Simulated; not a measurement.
# Single-point calculation of C₂H₅AlO

System: C₂H₅AlO.
Method: RKS wB97M-V/def2-TZVPP.

The geometry comes from this level: PBE0-D4/def2-TZVP.

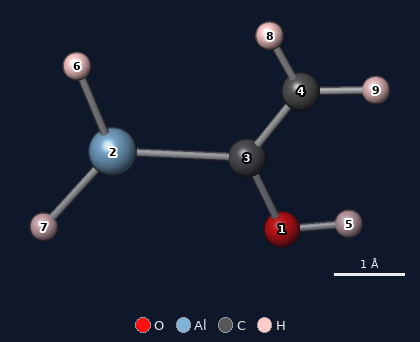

**Figure 1.** The structure (ball-and-stick view, seen at a tilt; atoms are numbered from 1 in the order of the input). Sticks mark near contacts.

The input
```yaml
crystal:
  periodic: [false, false, false]
  atoms:
    - {symbol: O, position_ang: [-0.557841, 1.422251, -0.765857]}
    - {symbol: Al, position_ang: [1.521701, 0.214679, 0.798989]}
    - {symbol: C, position_ang: [-0.176847, 0.255743, -0.173460]}
    - {symbol: C, position_ang: [-0.911924, -0.862260, -0.227239]}
    - {symbol: H, position_ang: [-1.408434, 1.300561, -1.206920]}
    - {symbol: H, position_ang: [1.898422, -1.175135, 1.461783]}
    - {symbol: H, position_ang: [2.455324, 1.488630, 0.913502]}
    - {symbol: H, position_ang: [-0.566983, -1.765846, 0.259696]}
    - {symbol: H, position_ang: [-1.867683, -0.917698, -0.749406]}
basis:
  gaussian: {orbitals: def2-TZVPP}
hamiltonian: {xc: {name: wB97M-V}}
```

Machine: 2 threads of Arm Neoverse V1, 23 GiB of memory available, shared host.

Launched with:
```bash
dft run in.yaml --threads 2 --pin off --events-out ev --progress --plain --max-ram 4352MiB
```

The program's output
```
Functional definition: wB97M-V
  name "wB97M-V"
  cite "Mardirossian & Head-Gordon, J. Chem. Phys. 144, 214110 (2016) doi:10.1063/1.4952647"
  cite "Becke, J. Chem. Phys. 107, 8554 (1997) doi:10.1063/1.475007"
  cite "Vydrov & Van Voorhis, J. Chem. Phys. 133, 244103 (2010) doi:10.1063/1.3521275"
  # Of w^i u^j: cxij and so on, Table III.
  parameter omega = 0.3/bohr
  parameter cx = 0.15
  parameter cx01 = 1.007
  parameter cx10 = 0.259
  parameter css00 = 0.443
  parameter css04 = -1.437
  parameter css10 = -4.535
  parameter css20 = -3.390
  parameter css43 = 4.278
  parameter cos00 = 1.000
  parameter cos10 = 1.358
  parameter cos20 = 2.924
  parameter cos21 = -8.812
  parameter cos60 = -1.390
  parameter cos61 = 9.142
  parameter b = 6.0
  parameter c = 0.01
  gx(w, u) = 1 - cx + cx01*u + cx10*w
  gss(w, u) = css00 + css04*u^4 + css10*w + css20*w^2 + css43*w^4*u^3
  gos(w, u) = cos00 + cos10*w + (cos20 + cos21*u)*w^2 + (cos60 + cos61*u)*w^6
  exchange = spin_sum(e_x_unif_sr(omega)*gx(b97_w, b97_u_x)) + cx*exact_x_sr(omega) + exact_x_lr(omega)
  correlation = spin_sum(e_c_pw_mod_same_spin*gss(b97_w, b97_u_same))
      + integral(e_c_pw_mod_opposite_spin*gos(b97_w_opposite, b97_u_opposite)) + vv10(b, c)
1078 factors; their error is unknown
273 factors; integrals over basis functions are off by at most 1.4e-5 eV
mean field evaluation 1: about -10793.6323 eV, gradient 4.5e1 eV
mean field evaluation 2: about -10795.3777 eV, gradient 3.8e1 eV
mean field evaluation 4: about -10797.9191 eV, gradient 2.3e0 eV
mean field evaluation 8: about -10797.9353 eV, gradient 6.4e-2 eV
mean field evaluation 16: about -10797.9363 eV, gradient 2.9e-5 eV
mean field -10797.93632203 eV, -396.8168407304 hartree, gradient 2.9e-5 eV, S^2 0.000000; 0 other end points of the search recorded, 0 dependent functions left out
reference -10797.93637523 eV, -396.8168426854 hartree; 19, 19 occupied and 186, 186 virtual orbitals, 1078 factors
Total energy: -10797.93637523 eV, -396.8168426854 hartree
```

Results in brief

| quantity | value |
| --- | --- |
| outcome | converged |
| total energy | −10797.9364 eV |
| SCF solution under orbital rotations | stable |
| wall time | 10 s (CPU time 19 s) |
| peak memory | 0.42 GiB |
